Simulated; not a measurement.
**H₆N₃STa: a spread of methods and bases**

How do the results and run time of H₆N₃STa respond when the settings are drawn wide?

The runs use an electronic-structure code, Gaussian basis; the settings change from run to run.

## 1. The geometry

The structure was relaxed beforehand with PBE0-D4 in a triple-zeta def2 set. Ta takes a core potential in def2 sets; no spin-orbit term is included.

SMILES `[NH2][Ta]([NH2])([NH2])=[S]`, 11 atoms, charge 0, spin multiplicity 1.

Atoms are counted from 1 here; the program's logs count them from 0.

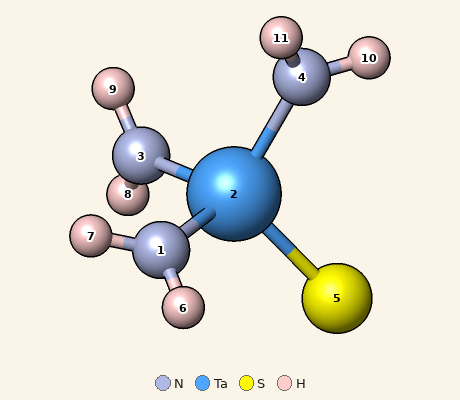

The geometry (nitrogen light blue, tantalum blue, sulfur yellow, hydrogen pink); atoms are numbered from 1 in the order of the file.

## 2. wB97X/def2-mTZVPP

This run has coordinates scaled by 0.96, the search for lower states set to off.

in.yaml

```yaml
crystal:
  periodic: [false, false, false]
  atoms:
    - {symbol: N, position_ang: [-1.605121, 0.767788, 0.163276]}
    - {symbol: Ta, position_ang: [0.223508, 0.266586, 0.255226]}
    - {symbol: N, position_ang: [0.329122, -1.502963, 0.934261]}
    - {symbol: N, position_ang: [0.940667, 0.280731, -1.502335]}
    - {symbol: S, position_ang: [1.280336, 1.584309, 1.485140]}
    - {symbol: H, position_ang: [-1.939057, 1.651827, 0.379362]}
    - {symbol: H, position_ang: [-2.340991, 0.139328, 0.105311]}
    - {symbol: H, position_ang: [0.554495, -1.721787, 1.851352]}
    - {symbol: H, position_ang: [0.377023, -2.297795, 0.381295]}
    - {symbol: H, position_ang: [1.831761, 0.591158, -1.724410]}
    - {symbol: H, position_ang: [0.410947, 0.185908, -2.308703]}
basis:
  gaussian: {orbitals: def2-mTZVPP}
hamiltonian: {xc: {name: wB97X}}
scf: {lower_state_search: off}
output: {forces: true}
```

Started as:

```console
dft run in.yaml --threads 4 --pin off --events-out ev --progress --plain --max-ram 11315MiB
```

Standard output, shortened:

```text
Functional definition: wB97X
  name "wB97X"
  cite "Chai & Head-Gordon, J. Chem. Phys. 128, 084106 (2008) doi:10.1063/1.2834918"
  cite "Becke, J. Chem. Phys. 107, 8554 (1997) doi:10.1063/1.475007"
[...]
  # The coefficients of nought are those of the uniform gas.
[...]
      + exact_x_lr(omega)
[...]
      + integral(e_c_pw_opposite_spin*poly(b97_u_opposite, 1, cos1, cos2, cos3, cos4))
[...]
1420 factors; their error is unknown
391 factors; integrals over basis functions are off by at most 6.2e-6 eV
[...]
mean field -16959.50288727 eV, -623.2502355433 hartree, gradient 7.1e-6 eV, S^2 0.000000; 0 other end points of the search recorded, 0 dependent functions left out
[...]
reference -16959.50285803 eV, -623.2502344688 hartree; 28, 28 occupied and 137, 137 virtual orbitals, 1420 factors
Total energy: -16959.50285803 eV, -623.2502344688 hartree
Atom 0 at    -1.605121     0.767788     0.163276 Å, force    -0.445857     0.174477    -0.443492 eV/Å
Atom 1 at     0.223508     0.266586     0.255226 Å, force    -0.204191    -0.254376    -0.237315 eV/Å
Atom 2 at     0.329122    -1.502963     0.934261 Å, force    -0.393335    -0.476911     0.208848 eV/Å
Atom 3 at     0.940667     0.280731    -1.502335 Å, force     0.268272    -0.410725    -0.431417 eV/Å
Atom 4 at     1.280336     1.584309     1.485140 Å, force     1.793511     2.236573     2.087600 eV/Å
Atom 5 at    -1.939057     1.651827     0.379362 Å, force    -0.761240     1.936794     0.441067 eV/Å
Atom 6 at    -2.340991     0.139328     0.105311 Å, force    -1.627355    -1.362213    -0.144266 eV/Å
Atom 7 at     0.554495    -1.721787     1.851352 Å, force     0.465415    -0.512537     2.011421 eV/Å
Atom 8 at     0.377023    -2.297795     0.381295 Å, force     0.088701    -1.756895    -1.195834 eV/Å
Atom 9 at     1.831761     0.591158    -1.724410 Å, force     1.958810     0.649120    -0.516455 eV/Å
Atom 10 at     0.410947     0.185908    -2.308703 Å, force    -1.142730    -0.223308    -1.780158 eV/Å
Dipole moment:    -0.497103    -0.619774    -0.578488 e Å
Checks for a lower state left out: stability, starts, cluster_reference, orbital_swaps, neighbouring_geometries, increment
```

Run time: 4.5 s. Hardware: 4 threads of Arm Neoverse V1, shared host.

Largest force 3.546 eV/Å, dipole 4.72 D.

## 3. RPBE/def2-TZVPP

Options: charge -1, multiplicity 2, D4 dispersion, the search for lower states set to light.

in.yaml

```yaml
crystal:
  periodic: [false, false, false]
  atoms:
    - {symbol: N, position_ang: [-1.672001, 0.799779, 0.170079]}
    - {symbol: Ta, position_ang: [0.232821, 0.277694, 0.265861]}
    - {symbol: N, position_ang: [0.342835, -1.565586, 0.973188]}
    - {symbol: N, position_ang: [0.979861, 0.292428, -1.564932]}
    - {symbol: S, position_ang: [1.333683, 1.650321, 1.547021]}
    - {symbol: H, position_ang: [-2.019851, 1.720653, 0.395168]}
    - {symbol: H, position_ang: [-2.438532, 0.145133, 0.109699]}
    - {symbol: H, position_ang: [0.577599, -1.793529, 1.928491]}
    - {symbol: H, position_ang: [0.392732, -2.393536, 0.397182]}
    - {symbol: H, position_ang: [1.908084, 0.615790, -1.796261]}
    - {symbol: H, position_ang: [0.428070, 0.193654, -2.404899]}
basis:
  gaussian: {orbitals: def2-TZVPP}
total_charge: -1
magnetization: {spin_polarized: true, initial_magnetization: 1}
hamiltonian: {xc: {name: RPBE}, dispersion: d4}
scf: {lower_state_search: light}
```

Launched as before.

Standard output, shortened:

```text
Functional definition: RPBE
  name "RPBE"
  cite "Hammer, Hansen & Nørskov, Phys. Rev. B 59, 7413 (1999) doi:10.1103/PhysRevB.59.7413"
  cite "Perdew, Burke & Ernzerhof, Phys. Rev. Lett. 77, 3865 (1996) doi:10.1103/PhysRevLett.77.3865"
[...]
1440 factors; their error is unknown
[...]
mean field -16962.27613165 eV, -623.3521503943 hartree, gradient 5.0e-6 eV, S^2 0.752211; 20 other end points of the search recorded, 0 dependent functions left out
reference -16962.27620271 eV, -623.3521530058 hartree; 29, 28 occupied and 246, 247 virtual orbitals, 1440 factors
Total energy: -16963.12259723 eV, -623.3832574309 hartree
```

Run time: 73 s. Hardware: 4 threads of Arm Neoverse V1, shared host; peak memory 1.1 GiB.

⟨S²⟩ 0.752.

## 4. B3LYP/def2-TZVPP

Options: a grid of angular degree 23, a point charge of -1.00 e beside it.

in.yaml, as its differences from that of step 3:

```diff
@@ -15,6 +15,4 @@
 basis:
-  gaussian: {orbitals: def2-TZVPP}
-total_charge: -1
-magnetization: {spin_polarized: true, initial_magnetization: 1}
-hamiltonian: {xc: {name: RPBE}, dispersion: d4}
-scf: {lower_state_search: light}
+  gaussian: {orbitals: def2-TZVPP, final_grid: {core_spheres: 8, valence_spheres: 7, degree: 23}, point_charges: [{charge: -1.00, position_ang: [4.722, 0.145, -0.695]}]}
+hamiltonian: {xc: {name: B3LYP}}
+output: {forces: true}
```

Same command.

Standard output, shortened:

```text
Functional definition: B3LYP
  name "B3LYP"
  cite "Stephens, Devlin, Chabalowski & Frisch, J. Phys. Chem. 98, 11623 (1994) doi:10.1021/j100096a001"
  cite "Becke, Phys. Rev. A 38, 3098 (1988) doi:10.1103/PhysRevA.38.3098"
  cite "Lee, Yang & Parr, Phys. Rev. B 37, 785 (1988) doi:10.1103/PhysRevB.37.785"
  cite "Vosko, Wilk & Nusair, Can. J. Phys. 58, 1200 (1980) doi:10.1139/p80-159"
[...]
1489 factors; their error is unknown
[...]
mean field -16963.71254260 eV, -623.4049375232 hartree, gradient 2.3e-5 eV, S^2 0.000000; 0 other end points of the search recorded, 0 dependent functions left out
[...]
reference -16963.71286791 eV, -623.4049494780 hartree; 28, 28 occupied and 247, 247 virtual orbitals, 1489 factors
Total energy: -16963.71286791 eV, -623.4049494780 hartree
Atom 0 at    -1.672001     0.799779     0.170079 Å, force    -0.712262     0.177685    -0.009707 eV/Å
Atom 1 at     0.232821     0.277694     0.265861 Å, force     0.982745     0.055182    -0.341926 eV/Å
Atom 2 at     0.342835    -1.565586     0.973188 Å, force    -0.269607    -0.434178     0.236981 eV/Å
Atom 3 at     0.979861     0.292428    -1.564932 Å, force    -0.324447     0.112836    -0.118116 eV/Å
Atom 4 at     1.333683     1.650321     1.547021 Å, force    -0.070860     0.270667     0.290869 eV/Å
Atom 5 at    -2.019851     1.720653     0.395168 Å, force    -0.028920    -0.035386     0.004077 eV/Å
Atom 6 at    -2.438532     0.145133     0.109699 Å, force    -0.018505     0.032765    -0.018877 eV/Å
Atom 7 at     0.577599    -1.793529     1.928491 Å, force     0.077999    -0.024026    -0.036158 eV/Å
Atom 8 at     0.392732    -2.393536     0.397182 Å, force     0.116625     0.009423     0.005703 eV/Å
Atom 9 at     1.908084     0.615790    -1.796261 Å, force     0.457109    -0.133742     0.166412 eV/Å
Atom 10 at     0.428070     0.193654    -2.404899 Å, force    -0.014501    -0.017505    -0.006625 eV/Å
Dipole moment:    -0.015190    -0.597816    -0.672244 e Å
```

It took 4.8 s on 4 threads of Arm Neoverse V1, shared host; peak memory 0.83 GiB.

Largest force 1.042 eV/Å, dipole 4.32 D.

## 5. wB97M-V/def2-TZVPD

Options: multiplicity 3, atoms shaken by 0.15 Å.

in.yaml

```yaml
crystal:
  periodic: [false, false, false]
  atoms:
    - {symbol: N, position_ang: [-1.776133, 0.964772, 0.229506]}
    - {symbol: Ta, position_ang: [0.337192, 0.348783, 0.379438]}
    - {symbol: N, position_ang: [0.400343, -1.581767, 1.128591]}
    - {symbol: N, position_ang: [1.044115, 0.426729, -1.852599]}
    - {symbol: S, position_ang: [1.385358, 1.584459, 1.693056]}
    - {symbol: H, position_ang: [-1.855082, 1.476499, 0.323902]}
    - {symbol: H, position_ang: [-2.640917, 0.209855, 0.096530]}
    - {symbol: H, position_ang: [0.601329, -1.722876, 1.985614]}
    - {symbol: H, position_ang: [0.321719, -2.336506, 0.165192]}
    - {symbol: H, position_ang: [1.918997, 0.698611, -1.950433]}
    - {symbol: H, position_ang: [0.460125, 0.330037, -2.510623]}
basis:
  gaussian: {orbitals: def2-TZVPD}
magnetization: {spin_polarized: true, initial_magnetization: 2}
hamiltonian: {xc: {name: wB97M-V}}
```

The command is unchanged.

Standard output, shortened:

```text
Functional definition: wB97M-V
  name "wB97M-V"
  cite "Mardirossian & Head-Gordon, J. Chem. Phys. 144, 214110 (2016) doi:10.1063/1.4952647"
  cite "Becke, J. Chem. Phys. 107, 8554 (1997) doi:10.1063/1.475007"
  cite "Vydrov & Van Voorhis, J. Chem. Phys. 133, 244103 (2010) doi:10.1063/1.3521275"
  # Of w^i u^j: cxij and so on, Table III.
[...]
  gx(w, u) = 1 - cx + cx01*u + cx10*w
  gss(w, u) = css00 + css04*u^4 + css10*w + css20*w^2 + css43*w^4*u^3
  gos(w, u) = cos00 + cos10*w + (cos20 + cos21*u)*w^2 + (cos60 + cos61*u)*w^6
[...]
      + integral(e_c_pw_mod_opposite_spin*gos(b97_w_opposite, b97_u_opposite)) + vv10(b, c)
1523 factors; their error is unknown
468 factors; integrals over basis functions are off by at most 3.2e-5 eV
[...]
mean field -16930.57304832 eV, -622.1870835711 hartree, gradient 7.5e-6 eV, S^2 2.008785; 6 other end points of the search recorded, 0 dependent functions left out
reference -16930.57314527 eV, -622.1870871340 hartree; 29, 27 occupied and 225, 227 virtual orbitals, 1523 factors
Total energy: -16930.57314527 eV, -622.1870871340 hartree
```

Wall time 1.7 min (4 threads of Arm Neoverse V1, shared host); peak memory 1.9 GiB.

⟨S²⟩ 2.009.

## 6. SPW92/ANO-RCC-VTZP

in.yaml

```yaml
crystal:
  periodic: [false, false, false]
  atoms:
    - {symbol: N, position_ang: [-1.672001, 0.799779, 0.170079]}
    - {symbol: Ta, position_ang: [0.232821, 0.277694, 0.265861]}
    - {symbol: N, position_ang: [0.342835, -1.565586, 0.973188]}
    - {symbol: N, position_ang: [0.979861, 0.292428, -1.564932]}
    - {symbol: S, position_ang: [1.333683, 1.650321, 1.547021]}
    - {symbol: H, position_ang: [-2.019851, 1.720653, 0.395168]}
    - {symbol: H, position_ang: [-2.438532, 0.145133, 0.109699]}
    - {symbol: H, position_ang: [0.577599, -1.793529, 1.928491]}
    - {symbol: H, position_ang: [0.392732, -2.393536, 0.397182]}
    - {symbol: H, position_ang: [1.908084, 0.615790, -1.796261]}
    - {symbol: H, position_ang: [0.428070, 0.193654, -2.404899]}
basis:
  gaussian: {orbitals: ANO-RCC-VTZP}
hamiltonian: {xc: {name: SPW92}}
output: {forces: true}
```

The command is unchanged.

Standard output, shortened:

```text
Functional definition: SPW92
  name "SPW92"
  cite "Dirac, Proc. Camb. Phil. Soc. 26, 376 (1930) doi:10.1017/S0305004100016108"
  cite "Slater, Phys. Rev. 81, 385 (1951) doi:10.1103/PhysRev.81.385"
  cite "Perdew & Wang, Phys. Rev. B 45, 13244 (1992) doi:10.1103/PhysRevB.45.13244"
[...]
2351 factors; their error is unknown
[...]
mean field -439781.35232511 eV, -16161.6666034405 hartree, gradient 2.8e-5 eV, S^2 0.000000; 0 other end points of the search recorded, 0 dependent functions left out
[...]
reference -439781.35239091 eV, -16161.6666058590 hartree; 58, 58 occupied and 254, 254 virtual orbitals, 2351 factors
Total energy: -439781.35239091 eV, -16161.6666058590 hartree
Relativity: scalar
Atom 0 at    -1.672001     0.799779     0.170079 Å, force     1.117875    -0.265640    -0.020342 eV/Å
Atom 1 at     0.232821     0.277694     0.265861 Å, force    -0.134524    -0.167012    -0.155684 eV/Å
Atom 2 at     0.342835    -1.565586     0.973188 Å, force    -0.141471     1.076417    -0.376438 eV/Å
Atom 3 at     0.979861     0.292428    -1.564932 Å, force    -0.390702    -0.081012     1.077556 eV/Å
Atom 4 at     1.333683     1.650321     1.547021 Å, force    -0.282664    -0.352397    -0.328793 eV/Å
Atom 5 at    -2.019851     1.720653     0.395168 Å, force    -0.118614     0.453425     0.107936 eV/Å
Atom 6 at    -2.438532     0.145133     0.109699 Å, force    -0.318927    -0.345345    -0.036535 eV/Å
Atom 7 at     0.577599    -1.793529     1.928491 Å, force     0.106709    -0.060623     0.464936 eV/Å
Atom 8 at     0.392732    -2.393536     0.397182 Å, force     0.011651    -0.352944    -0.312428 eV/Å
Atom 9 at     1.908084     0.615790    -1.796261 Å, force     0.451152     0.154798    -0.061808 eV/Å
Atom 10 at     0.428070     0.193654    -2.404899 Å, force    -0.300485    -0.059666    -0.358400 eV/Å
Dipole moment:    -0.459234    -0.572551    -0.534409 e Å
```

Run time: 12 s. Hardware: 4 threads of Arm Neoverse V1, shared host; peak memory 1.1 GiB.

Largest force 1.149 eV/Å, dipole 4.36 D.

## 7. r2SCAN50/def2-SVP

Options: charge +1, multiplicity 2, coordinates scaled by 0.96, D3(BJ) with three-body dispersion.

in.yaml

```yaml
crystal:
  periodic: [false, false, false]
  atoms:
    - {symbol: N, position_ang: [-1.605121, 0.767788, 0.163276]}
    - {symbol: Ta, position_ang: [0.223508, 0.266586, 0.255226]}
    - {symbol: N, position_ang: [0.329122, -1.502963, 0.934261]}
    - {symbol: N, position_ang: [0.940667, 0.280731, -1.502335]}
    - {symbol: S, position_ang: [1.280336, 1.584309, 1.485140]}
    - {symbol: H, position_ang: [-1.939057, 1.651827, 0.379362]}
    - {symbol: H, position_ang: [-2.340991, 0.139328, 0.105311]}
    - {symbol: H, position_ang: [0.554495, -1.721787, 1.851352]}
    - {symbol: H, position_ang: [0.377023, -2.297795, 0.381295]}
    - {symbol: H, position_ang: [1.831761, 0.591158, -1.724410]}
    - {symbol: H, position_ang: [0.410947, 0.185908, -2.308703]}
basis:
  gaussian: {orbitals: def2-SVP}
total_charge: 1
magnetization: {spin_polarized: true, initial_magnetization: 1}
hamiltonian: {xc: {name: r2SCAN50}, dispersion: d3bjatm}
output: {forces: true}
```

Same command.

Standard output, shortened:

```text
Functional definition: r2SCAN50
  name "r2SCAN50"
  cite "Bursch, Neugebauer, Ehlert & Grimme, J. Chem. Phys. 156, 134105 (2022) doi:10.1063/5.0086040"
  cite "Furness, Kaplan, Ning, Perdew & Sun, J. Phys. Chem. Lett. 11, 8208 (2020) doi:10.1021/acs.jpclett.0c02405"
  cite "Furness, Kaplan, Ning, Perdew & Sun, J. Phys. Chem. Lett. 11, 9248 (2020) doi:10.1021/acs.jpclett.0c03077"
  parent r2scan
[...]
1210 factors; integrals over basis functions are off by at most 1.4e-3 eV
[...]
mean field -16936.10965361 eV, -622.3905500627 hartree, gradient 2.2e-10 eV, S^2 0.756846; 4 other end points of the search recorded, 0 dependent functions left out
[...]
reference -16936.10966836 eV, -622.3905506047 hartree; 28, 27 occupied and 94, 95 virtual orbitals, 1210 factors
Total energy: -16936.22054541 eV, -622.3946252611 hartree
[...]
Atom 1 at     0.223508     0.266586     0.255226 Å, force    -2.739528    -3.958955    -3.478604 eV/Å
Atom 2 at     0.329122    -1.502963     0.934261 Å, force    -0.300159     1.483412    -0.664252 eV/Å
Atom 3 at     0.940667     0.280731    -1.502335 Å, force    -0.875914    -0.167482     1.441749 eV/Å
Atom 4 at     1.280336     1.584309     1.485140 Å, force     3.635572     4.581320     4.143551 eV/Å
Atom 5 at    -1.939057     1.651827     0.379362 Å, force    -0.866645     2.137775     0.365892 eV/Å
Atom 6 at    -2.340991     0.139328     0.105311 Å, force    -1.772238    -1.469068    -0.156311 eV/Å
Atom 7 at     0.554495    -1.721787     1.851352 Å, force     0.223013    -0.612064     2.339532 eV/Å
Atom 8 at     0.377023    -2.297795     0.381295 Å, force     0.182137    -1.936420    -1.284959 eV/Å
Atom 9 at     1.831761     0.591158    -1.724410 Å, force     2.319132     0.498722    -0.511129 eV/Å
Atom 10 at     0.410947     0.185908    -2.308703 Å, force    -1.229841    -0.175554    -1.957705 eV/Å
Dipole moment:    -0.136285    -0.212471    -0.155237 e Å
```

Run time: 3.1 min. Hardware: 4 threads of Arm Neoverse V1, shared host; peak memory 0.61 GiB.

Largest force 7.168 eV/Å, ⟨S²⟩ 0.757.

## 8. The runs in one table

```
             level  charge  multiplicity               geometry  functions  energy (eV)     time
 wB97X/def2-mTZVPP       0             1                 scaled        165   -16959.503    4.5 s
   RPBE/def2-TZVPP      -1             2                relaxed        275   -16963.123     73 s
  B3LYP/def2-TZVPP       0             1  relaxed, point charge        275   -16963.713    4.8 s
wB97M-V/def2-TZVPD       0             3                 shaken        254   -16930.573  1.7 min
SPW92/ANO-RCC-VTZP       0             1                relaxed        312  -439781.352     12 s
 r2SCAN50/def2-SVP       1             2                 scaled        122   -16936.221  3.1 min
```

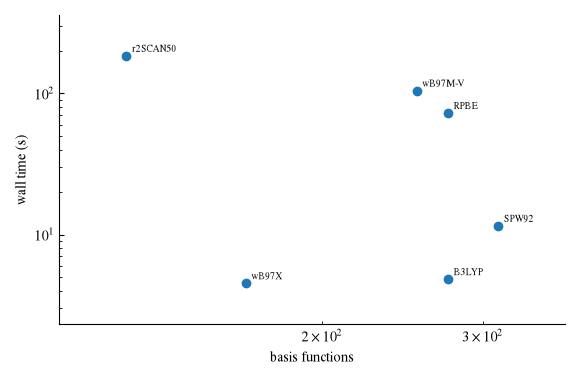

Wall time against the number of basis functions (shared host).

## 9. Summary of results

| quantity | value |
| --- | --- |
| runs | 6 |
| quickest | wB97X/def2-mTZVPP, 4.5 s |
| slowest | r2SCAN50/def2-SVP, 3.1 min |

**Reading.** The runs differ in state or geometry as well as level, so their energies can't be set against each other. r2SCAN50/def2-SVP took 41 times as long as wB97X/def2-mTZVPP. The jobs differ in tasks and options as well as level. At the PBE0-D4/def2-TZVP geometry and in the same state, the sound runs without point charges leave forces up to 1.15 eV/Å (SPW92/ANO-RCC-VTZP), against 3.5 eV/Å where the atoms were moved.
